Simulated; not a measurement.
## Run report: Al$_{2}$H$_{2}$ClF, single-point calculation

Al$_{2}$H$_{2}$ClF, computed with RKS wB97M-V/def2-TZVPP.

The geometry comes from this level: PBE0-D4/def2-TZVP.

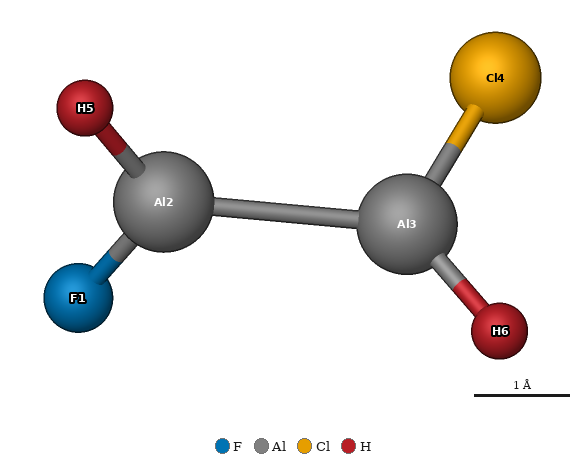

The structure as given in the input (ball-and-stick view, seen on its broad side; atoms are numbered from 1 in the order of the input). Sticks mark near contacts.

## Summary

```json
{"quantity": "outcome", "value": "converged"}
{"quantity": "total energy", "value": "−28469.1628 eV"}
{"quantity": "SCF solution under orbital rotations", "value": "stable"}
{"quantity": "hardware", "value": "2 threads of Arm Neoverse V2, 23 GiB of memory available, shared host"}
{"quantity": "wall time", "value": "7.5 s (CPU time 14 s)"}
{"quantity": "peak memory", "value": "0.4 GiB"}
```

## Input
```yaml
crystal:
  periodic: [false, false, false]
  atoms:
    - {symbol: F, position_ang: [0.525175, 0.602819, -2.385779]}
    - {symbol: Al, position_ang: [0.959345, -0.038279, -0.920981]}
    - {symbol: Al, position_ang: [-0.799470, 0.220052, 0.954976]}
    - {symbol: Cl, position_ang: [-1.874561, -1.538598, 1.418230]}
    - {symbol: H, position_ang: [2.379641, -0.742636, -0.875131]}
    - {symbol: H, position_ang: [-1.190129, 1.496643, 1.808684]}
basis:
  gaussian: {orbitals: def2-TZVPP}
hamiltonian: {xc: {name: wB97M-V}}
```

Launch command:
```bash
dft run in.yaml --threads 2 --pin off --events-out ev --progress --plain --max-ram 4352MiB
```

## Log
```
Functional definition: wB97M-V
  name "wB97M-V"
  cite "Mardirossian & Head-Gordon, J. Chem. Phys. 144, 214110 (2016) doi:10.1063/1.4952647"
  cite "Becke, J. Chem. Phys. 107, 8554 (1997) doi:10.1063/1.475007"
  cite "Vydrov & Van Voorhis, J. Chem. Phys. 133, 244103 (2010) doi:10.1063/1.3521275"
  # Of w^i u^j: cxij and so on, Table III.
  parameter omega = 0.3/bohr
  parameter cx = 0.15
  parameter cx01 = 1.007
  parameter cx10 = 0.259
  parameter css00 = 0.443
  parameter css04 = -1.437
  parameter css10 = -4.535
  parameter css20 = -3.390
  parameter css43 = 4.278
  parameter cos00 = 1.000
  parameter cos10 = 1.358
  parameter cos20 = 2.924
  parameter cos21 = -8.812
  parameter cos60 = -1.390
  parameter cos61 = 9.142
  parameter b = 6.0
  parameter c = 0.01
  gx(w, u) = 1 - cx + cx01*u + cx10*w
  gss(w, u) = css00 + css04*u^4 + css10*w + css20*w^2 + css43*w^4*u^3
  gos(w, u) = cos00 + cos10*w + (cos20 + cos21*u)*w^2 + (cos60 + cos61*u)*w^6
  exchange = spin_sum(e_x_unif_sr(omega)*gx(b97_w, b97_u_x)) + cx*exact_x_sr(omega) + exact_x_lr(omega)
  correlation = spin_sum(e_c_pw_mod_same_spin*gss(b97_w, b97_u_same))
      + integral(e_c_pw_mod_opposite_spin*gos(b97_w_opposite, b97_u_opposite)) + vv10(b, c)
1128 factors; their error is unknown
236 factors; integrals over basis functions are off by at most 2.8e-5 eV
mean field evaluation 1: about -28466.1441 eV, gradient 4.0e1 eV
mean field evaluation 2: about -28465.5561 eV, gradient 5.2e1 eV
mean field evaluation 4: about -28469.1232 eV, gradient 1.6e0 eV
mean field evaluation 8: about -28469.1334 eV, gradient 6.4e-2 eV
mean field evaluation 16: about -28469.1627 eV, gradient 8.4e-5 eV
mean field -28469.16272446 eV, -1046.2224330324 hartree, gradient 8.4e-5 eV, S^2 0.000000; 0 other end points of the search recorded, 0 dependent functions left out
reference -28469.16278017 eV, -1046.2224350796 hartree; 27, 27 occupied and 158, 158 virtual orbitals, 1128 factors
Total energy: -28469.16278017 eV, -1046.2224350796 hartree
```
